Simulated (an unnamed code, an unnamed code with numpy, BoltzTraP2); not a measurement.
# KI: |S| of electrons against n = N_ionised, fitted and tested on a withheld row

System: KI, 1 K and 1 I in the cell, space group Pm-3m. Cell as run: a = 4.121, b = 4.121, c = 4.121 Å, angles 90.0, 90.0, 90.0°, 2 atoms. From the study “KI: polar coupling, polarons and model mobilities”.

Method: DFT LDA, scalar-relativistic, plane waves, PAW (unnamed code). Settings shared by all rows: cutoff 420 eV. The relaxation-time mobilities include in-scattering, computed again from the inputs after a first pass without it. The continuum model cannot tell whether a carrier traps itself on a few atoms, as holes do in many halides and oxides. Two models stand side by side: the polaron model dresses the carrier and counts polar modes alone, while the relaxation-time model keeps the bare mass and adds acoustic and impurity scattering, so their mobilities need not agree. Hellwarth's formula also reads low where kT is well under the phonon energy, by about 3kT/2ħω. These are closed-form models on parabolic, isotropic bands, good for trends.

Parabolic valleys; elastic rates added, polar scattering with in-scattering (Rode's ladder).

Results; the value marked ? is withheld:

```
n = N_ionised (cm⁻³)  |S| of electrons (μV/K)
            1.000e15                      931
            1.000e16                      733
            1.000e17                        ?
            1.000e18                      347
            1.000e19                      165
            1.000e20                       47
```

**Question.** What |S| of electrons should the row at n = N_ionised = 1.000e17 cm⁻³ hold? Fit a suitable law to the other rows.

**Law.** For a non-degenerate semiconductor the Seebeck coefficient moves by (k/e) ln 10 = 198 μV/K for each decade of carriers, a straight line in log10 n. Only rows with |S| over 200 μV/K (a picked bound, near the onset of degeneracy) and past any maximum of |S| are used. In symbols, S = c0 + c1 log10 n, with |S| of electrons in μV/K.

**Fit.** Least squares on 3 rows: the means are 16.3333 for log10 n and 670.333 for the value; the sums about the means are Sxx = 4.66667 and Sxy = -907.333. So c1 = Sxy/Sxx = -194.43 and c0 = 670.333 − c1 × 16.3333 = 3846.

```
n = N_ionised (cm⁻³)  log10 n  computed    fit  computed − fit
            1.000e15       15       931  929.5             1.5
            1.000e16       16       733  735.1            -2.1
            1.000e18       18       347  346.3             0.7
```

The slope is -194 μV/K a decade, 98 % of the non-degenerate 198.

**Prediction.** At n = N_ionised = 1.000e17 cm⁻³, log10 n = 17, so the law predicts 540.7 μV/K. The computed value is 538 μV/K, 2.7 below the prediction (0.5 % of it). The row lies between fitted rows, so this is an interpolation.

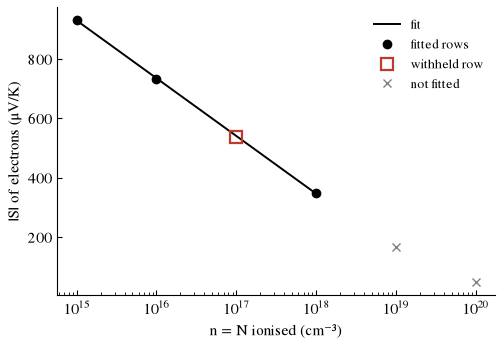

The rows, the fitted law and the withheld row.

Wall times in the study that this comes from, which may hold more runs than are used here (LDA, KI, 2 atoms), all on 2 threads of Arm Neoverse V2, shared host:

| program | run | k-mesh | cutoff | dense mesh | runs | wall time |
| --- | --- | --- | --- | --- | --- | --- |
| unnamed code | SCF | 4×4×4 | 420 eV | – | 1 | 0.63 s |
| unnamed code | cell relaxation | 6×6×6 | 420 eV | – | 3 | 2 to 4.9 s each |
| unnamed code | SCF | 6×6×6 | 420 eV | – | 1 | 1.1 s |
| unnamed code | SCF, dense-mesh levels and bands, from a saved state | 6×6×6 | 420 eV | 16×16×16 | 1 | 5.5 s |
| unnamed code | SCF and states at listed k-points, from a saved state | 6×6×6 | 420 eV | – | 1 | 4.8 s |
| BoltzTraP2 | BoltzTraP2 interpolation and integration | – | – | 16×16×16 | 1 | 4.9 s |
| unnamed code | SCF and states at listed k-points | 4×4×4 | 420 eV | – | 6 | 0.96 to 1.3 s each |
| unnamed code | DFPT phonons | 6×6×6 | 420 eV | – | 1 | 19 s |

[Launcher and loader lines and one remark on files are left out of these logs.]

[Logs are printed without paths, hosts, clocks, repeated set-up lines and the standing remarks that a program may print on its own settings, such as how far it seeks lower states.]

[Hosts, paths, dates, database ids (printed as entryN), source tags and the programs' standing remarks are cut or masked in the printed files.]
